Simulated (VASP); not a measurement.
# CaF2 (Fluorite): F into a neighbouring F vacancy, part 4 of 6

How hard is this move in CaF2 (Fluorite): F into a neighbouring F vacancy? Both ends are relaxed first, then a band of images between them. The start is a cell from a database of measured crystal structures.

VASP 6.6.1; PBEsol; plane waves and PAW (Ca_pv, F).

So far. Step 2 (Relax the host): The run ended after 3 ionic steps, 0.007 eV below its first step, once forces and stress met EDIFFG = -0.02. Step 3 (Relax the start): The run ended after 12 ionic steps, 1.248 eV below its first step, once the forces on the free atoms met EDIFFG = -0.05.

**4. Relax the end (continued)**

OUTCAR, selected parts (step 4):

```text
NELECT = 256

 ion  position               nearest neighbor table
   1  0.995  1.000  0.001-  23 2.32  27 2.33  26 2.34  20 2.35  24 2.35  30 2.35  21 2.36  17 2.40
                             7 3.77   5 3.80   8 3.80  10 3.80   4 3.82   3 3.82   6 3.82   4 3.83
   2  0.995  0.002  0.336-  31 2.28  18 2.29  22 2.31  21 2.32  15 2.36  24 2.38  28 2.39   9 3.78
                            11 3.79   3 3.80   8 3.82   4 3.83   5 3.83   5 3.83   6 3.83   8 3.84
   3  0.001  0.002  0.666-  16 2.31  19 2.32  26 2.33  29 2.34  32 2.35  23 2.35  22 2.36   6 3.80
                             2 3.80  12 3.82   9 3.82   1 3.82   8 3.82   9 3.83   5 3.84  12 3.84
   4  0.999  0.499  0.001-  20 2.33  14 2.34  18 2.35  23 2.36  33 2.37  29 2.37  24 2.37  27 2.38
                             7 3.80  10 3.82  11 3.82   5 3.82   1 3.82  12 3.82   2 3.83   6 3.83
   5  0.998  0.504  0.332-  27 2.27  21 2.31  28 2.32  34 2.34  19 2.37  18 2.38  25 2.39   8 3.78
                             1 3.80  11 3.82   4 3.82   2 3.83  10 3.83   2 3.83   6 3.84   3 3.84
   6  0.990  0.501  0.670-  20 2.30  19 2.31  35 2.32  22 2.33  26 2.36  28 2.36  29 2.38  13 2.39
                            10 3.77   9 3.78   3 3.80  12 3.80   1 3.82   4 3.83   2 3.83   5 3.84
   7  0.502  0.995  0.005-  33 2.27  30 2.30  15 2.32  24 2.33  23 2.33  17 2.37  14 2.39  32 2.42
                             1 3.77   8 3.77  11 3.79   4 3.80  10 3.83  10 3.83   2 3.84   4 3.86
   8  0.502  0.995  0.334-  15 2.33  34 2.34  21 2.35  16 2.36  31 2.36  30 2.37  25 2.37   7 3.77
                             5 3.78   1 3.80  12 3.81   2 3.82  11 3.82   3 3.82   9 3.83  11 3.83
   9  0.501  0.001  0.665-  35 2.32  17 2.33  31 2.34  22 2.34  16 2.35  13 2.36  32 2.36  26 2.37
                             2 3.78   6 3.78  11 3.81  12 3.81   3 3.82   8 3.83   3 3.83  12 3.84
  10  0.501  0.498  0.000-  30 2.29  25 2.32  35 2.33  14 2.34  20 2.36  33 2.36  17 2.37  27 2.39
                             6 3.77   1 3.80  11 3.81   4 3.82   7 3.83   5 3.83   7 3.83   4 3.84
  11  0.499  0.497  0.333-  25 2.31  33 2.34  18 2.34  34 2.35  28 2.35  15 2.35  31 2.36  13 2.36
                             7 3.79   2 3.79   9 3.81  10 3.81   5 3.82   4 3.82   8 3.82  12 3.83
  12  0.496  0.500  0.667-  13 2.30  32 2.31  29 2.31  34 2.34  16 2.35  14 2.35  35 2.38  19 2.38
                             6 3.80   8 3.81   9 3.81   3 3.82   4 3.82  11 3.83   3 3.84  10 3.84
  13  0.372  0.378  0.585-  12 2.30   9 2.36  11 2.36   6 2.39
  14  0.373  0.376  0.917-   4 2.34  10 2.34  12 2.35   7 2.39
  15  0.373  0.873  0.252-   7 2.32   8 2.33  11 2.35   2 2.36
  16  0.370  0.876  0.585-   3 2.31  12 2.35   9 2.35   8 2.36
  17  0.379  0.877  0.913-   9 2.33   7 2.37  10 2.37   1 2.40
  18  0.874  0.369  0.251-   2 2.29  11 2.34   4 2.35   5 2.38
  19  0.876  0.373  0.585-   6 2.31   3 2.32   5 2.37  12 2.38
  20  0.878  0.375  0.915-   6 2.30   4 2.33   1 2.35  10 2.36
  21  0.878  0.873  0.253-   5 2.31   2 2.32   8 2.35   1 2.36
  22  0.876  0.874  0.583-   2 2.31   6 2.33   9 2.34   3 2.36
  23  0.875  0.876  0.917-   1 2.32   7 2.33   3 2.35   4 2.36
  24  0.129  0.119  0.083-   7 2.33   1 2.35   4 2.37   2 2.38
  25  0.381  0.374  0.248-  11 2.31  10 2.32   8 2.37   5 2.39
  26  0.123  0.124  0.752-   3 2.33   1 2.34   6 2.36   9 2.37
  27  0.119  0.627  0.089-   5 2.27   1 2.33   4 2.38  10 2.39
[...]
34  0.624  0.621  0.417-   8 2.34  12 2.34   5 2.34  11 2.35
  35  0.619  0.630  0.751-   6 2.32   9 2.32  10 2.33  12 2.38

 Found      4 irreducible k-points:

 E-fermi :  -0.6092

 k-point     1 :       0.0000    0.0000    0.0000
  band No.  band energies     occupation
    ...
    124      -1.0728      2.00000
    125      -1.0718      2.00000
    126      -1.0328      2.00000
    127      -1.0088      2.00000
    128      -0.8688      2.00000
    129       5.9183      0.00000
    130       7.3167      0.00000
    131       7.3529      0.00000
    132       7.4388      0.00000
    133       7.5196      0.00000
    ...

 k-point     2 :       0.5000    0.0000    0.0000
  band No.  band energies     occupation
    ...
    124      -1.0774      2.00000
    125      -1.0552      2.00000
    126      -1.0123      2.00000
    127      -0.9919      2.00000
    128      -0.9647      2.00000
    129       6.5647      0.00000
    130       7.4806      0.00000
    131       7.5721      0.00000
    132       7.6083      0.00000
    133       7.6224      0.00000
    ...

  Total      -32.0134825    -32.0415959    -31.8033564      0.2544329     -0.0091433     -0.0402679
  in kB     -107.7543060   -107.8489331   -107.0470418      0.8563967     -0.0307754     -0.1355380
  external PRESSURE =    -107.5500937 kB  Pullay stress =       0.0000000 kB

 POSITION                                       TOTAL-FORCE (eV/Angst)
 -----------------------------------------------------------------------------------
      8.10192      8.09808      0.03458         0.010047      0.008528     -0.010531
      8.04978      8.04865     10.75854        -0.003985     -0.011525     -0.003278
     10.93252     10.92492     10.71216        -0.003208     -0.003894      0.000500
      2.71321      0.03207      2.68475         0.000245      0.002012     -0.007152
      5.46920      8.04812      8.18782         0.009707     -0.017832      0.016160
      8.11452      5.41416      2.72120         0.006004     -0.000485      0.003894
      0.03760      2.70851      2.68450        -0.002283     -0.004976     -0.002359
      8.04870      5.46927      8.19021        -0.013361     -0.005598      0.001380
      5.42125      8.10701      2.72251        -0.002668      0.010193      0.002049
      2.70593      2.70122      5.39772         0.015044      0.011181     -0.007011
      5.44817      5.44391      5.37398         0.000682      0.007015     -0.006595
      8.11011      8.10181      5.39940        -0.005706     -0.000915      0.008045
      6.76838      6.76246      4.05752         0.005545      0.004253     -0.011254
      9.48372      9.47823      4.07851         0.008529      0.008112      0.009486
      7.00188      4.05623      6.75931        -0.014327     -0.013928      0.007742
      9.48030      6.52366      6.75291         0.014913     -0.000620     -0.003622
     12.14386      9.49972      6.77326        -0.019937      0.011339     -0.002620
      4.05692      6.99817      6.76137        -0.012363     -0.014461     -0.002573
      6.53586      9.47505      6.75462        -0.009754      0.019780     -0.011312
      9.50607     12.13921      6.77130         0.009719     -0.021901      0.003654
      6.73941      6.73749      9.49710         0.007253      0.016679      0.001230
      9.48369      9.47806      9.69978         0.000539      0.002186      0.003314
     12.21374     12.20871      9.40472         0.002178      0.000948     -0.014385
      1.33789      1.33415      1.34278        -0.016519     -0.017270      0.001692
      4.05872      4.05879      3.82625         0.011999     -0.003864      0.008576
      6.78509      6.77892      1.35589         0.003931      0.004972     -0.017183
      4.06539      1.34452      4.07423         0.017018     -0.011447     -0.000548
      6.76535      4.04149      4.05644         0.010815      0.002617      0.002194
      9.48327      6.79356      4.03135         0.005808     -0.000029      0.006685
      1.34806      4.06069      4.07396        -0.012031      0.019713     -0.000616
      4.04237      6.76320      4.05769         0.016020      0.009048      0.000187
      6.80071      9.47489      4.03278        -0.002533      0.013948      0.005507
      4.14621      4.13758      6.67321        -0.016172     -0.005066      0.011592
      6.76307      6.76163      6.78101         0.002078     -0.002134     -0.014269
      9.38653      9.37738      6.84844        -0.023229     -0.016577      0.021421
 -----------------------------------------------------------------------------------
    total drift:                               -0.008676     -0.003277     -0.003069

  FREE ENERGIE OF THE ION-ELECTRON SYSTEM (eV)
  ---------------------------------------------------
  free  energy   TOTEN  =      -212.4019631936 eV

  energy  without entropy=     -212.4019631936  energy(sigma->0) =     -212.40196319

 total charge
# of ion       s       p       d       tot
------------------------------------------
    1        0.186   6.210   0.581   6.977
    2        0.204   6.235   0.654   7.093
    3        0.199   6.227   0.633   7.059
    4        0.177   6.196   0.546   6.918
    5        0.203   6.234   0.651   7.089
    6        0.174   6.191   0.534   6.899
    7        0.177   6.196   0.546   6.919
    8        0.204   6.235   0.653   7.092
    9        0.174   6.191   0.535   6.900
   10        0.175   6.193   0.539   6.907
   11        0.176   6.194   0.545   6.915
   12        0.174   6.192   0.536   6.902
   13        1.767   4.402   0.000   6.168
   14        1.766   4.395   0.000   6.161
   15        1.766   4.390   0.000   6.156
   16        1.766   4.385   0.000   6.151
   17        1.766   4.394   0.000   6.160
   18        1.766   4.390   0.000   6.156
   19        1.766   4.385   0.000   6.151
   20        1.766   4.394   0.000   6.160
   21        1.768   4.412   0.000   6.181
   22        1.766   4.387   0.000   6.152
   23        1.767   4.402   0.000   6.169
   24        1.767   4.400   0.000   6.167
   25        1.766   4.389   0.000   6.155
   26        1.767   4.399   0.000   6.166
   27        1.767   4.398   0.000   6.164
   28        1.767   4.400   0.000   6.167
   29        1.766   4.396   0.000   6.163
   30        1.767   4.398   0.000   6.164
   31        1.767   4.400   0.000   6.167
   32        1.766   4.396   0.000   6.163
   33        1.766   4.389   0.000   6.155
   34        1.767   4.400   0.000   6.166
   35        1.766   4.390   0.000   6.156
--------------------------------------------------
tot         42.850 175.584   6.954 225.388

[... 6 parts as in an earlier step ...]

[... 3 further parts left out ...]
```

Step by step:

| step | energy less that of the first step (eV) | largest force (eV/Å) |
| --- | --- | --- |
| 1 | 0.0000 | 2.0640 |
| 2 | -0.6996 | 0.9991 |
| 3 | -0.9318 | 0.5155 |
| 4 | -1.0714 | 0.4111 |
| 5 | -1.2080 | 0.4164 |
| 6 | -1.2725 | 0.3037 |
| 7 | -1.2822 | 0.2311 |
| 8 | -1.3090 | 0.1422 |
| 9 | -1.3156 | 0.1397 |
| 10 | -1.3222 | 0.0950 |
| 11 | -1.3232 | 0.0775 |
| 12 | -1.3258 | 0.0357 |

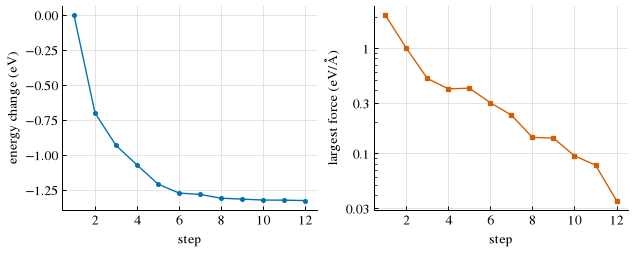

Energy and largest force along the relaxation.

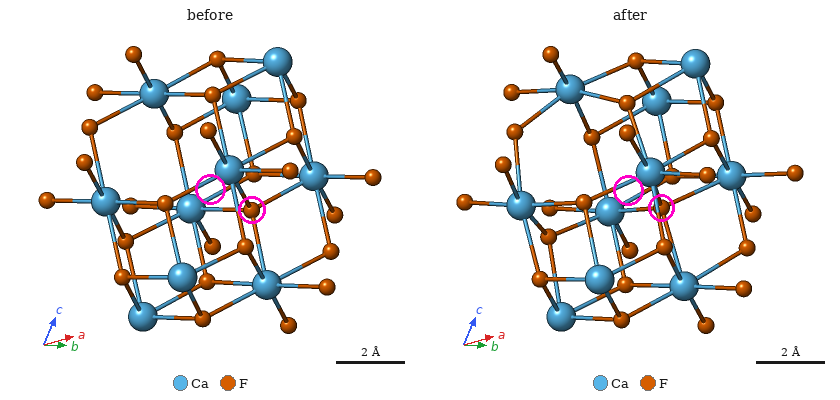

Before and after: the atoms that start within 5 Å of the centre. F25, which moves most, is ringed if it is among them. A ring with no atom in it marks the empty centre.

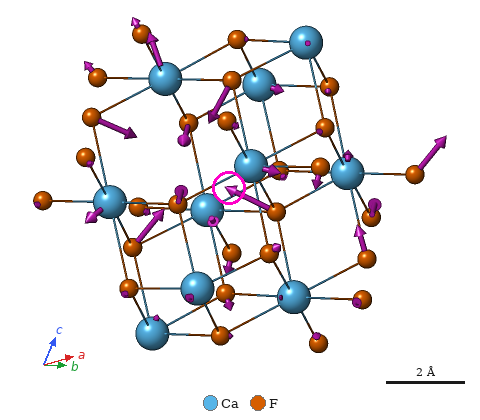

Displacements in the relaxation near the centre, exaggerated; the longest in the cell stands for 0.26 Å. A ring marks the centre wherever it is empty.

The atoms that moved most (Å):

| atom | dx | dy | dz | length |
| --- | --- | --- | --- | --- |
| F25 | 0.022 | -0.014 | -0.260 | 0.262 |
| F16 | -0.010 | -0.232 | 0.007 | 0.232 |
| F19 | -0.231 | -0.017 | -0.008 | 0.232 |
| F18 | 0.020 | 0.228 | 0.037 | 0.232 |
| F22 | 0.022 | 0.007 | 0.227 | 0.228 |
| F15 | 0.226 | -0.010 | 0.015 | 0.227 |
| Ca3 | 0.102 | 0.101 | -0.132 | 0.195 |
| F35 | -0.125 | -0.077 | 0.087 | 0.171 |

The relaxed structure:

```
Ca F
1.0
     0.00000    5.41372    5.41372
     5.41372    0.00000    5.41372
     8.12058    8.12058    0.00000
Ca F
12 23
Direct
  0.00284 0.00355 0.99534
  0.99353 0.99374 0.32879
  0.98865 0.99005 0.68624
  0.00033 0.49558 0.00373
  0.99439 0.51803 0.32815
  0.00192 0.50072 0.66544
  0.49461 0.00126 0.00379
  0.51820 0.99466 0.32804
  0.49950 0.00339 0.66533
  0.49809 0.49896 0.00058
  0.49594 0.49672 0.33976
  0.49791 0.49944 0.66575
  0.37420 0.37529 0.58329
  0.37618 0.37719 0.91640
  0.35222 0.89633 0.26469
  0.35062 0.89675 0.56961
  0.38136 0.86977 0.91560
  0.89611 0.35282 0.26437
  0.89530 0.35238 0.56993
  0.86857 0.38219 0.91582
  0.87695 0.87731 0.24504
  0.89533 0.89637 0.57028
  0.86813 0.86907 0.92467
  0.12367 0.12436 0.08184
  0.35339 0.35338 0.26422
  0.12466 0.12580 0.75168
  0.12499 0.62758 0.08224
  0.12307 0.62621 0.41564
  0.12391 0.62074 0.75398
  0.62679 0.12573 0.08219
  0.62605 0.12347 0.41548
  0.61944 0.12548 0.75381
  0.61553 0.61712 0.09917
  0.62615 0.62641 0.41522
  0.63166 0.63335 0.73366
```

Numbers from this step:

| Property | Result |
| --- | --- |
| electronic cycles | 133 |
| free energy (TOTEN) | -212.4020 eV |
| Fermi energy | -0.6092 eV |
| gap on the k-mesh | 6.787 eV |
| least direct gap on the k-mesh | 6.787 eV |

The run ended after 12 ionic steps, 1.326 eV below its first step, once the forces on the free atoms met EDIFFG = -0.05.

Measured cost of this study's runs, whether or not they are used above (VASP, PBEsol), all on 6 MPI ranks of AMD EPYC 9R14 (Zen 4), shared host:

| run | formula | atoms | charge | k-mesh | cutoff | runs | wall time |
| --- | --- | --- | --- | --- | --- | --- | --- |
| cell relaxation | CaF2 | 3 | 0 | 6×6×6 | 520 eV | 1 | 10 s |
| relaxation of atoms | Ca12F23 | 35 | +1 | 2×2×1 | 400 eV | 2 | 5.3 min each |
| nudged elastic band | Ca12F23 | 35 | +1 | 2×2×1 | 400 eV | 1 | 9.3 min |

(Part 4 of 6 ends here.)

[Lines on the potential files, build, host, timing and source positions are cut from VASP's logs without a mark.]

[Logs are printed without paths, hosts, clocks, repeated set-up lines and the standing remarks that a program may print on its own settings, such as how far it seeks lower states.]

[Hosts, paths, dates, database ids (printed as entryN), source tags and the programs' standing remarks are cut or masked in the printed files.]

[Runs that stopped without an error message from VASP are left out.]
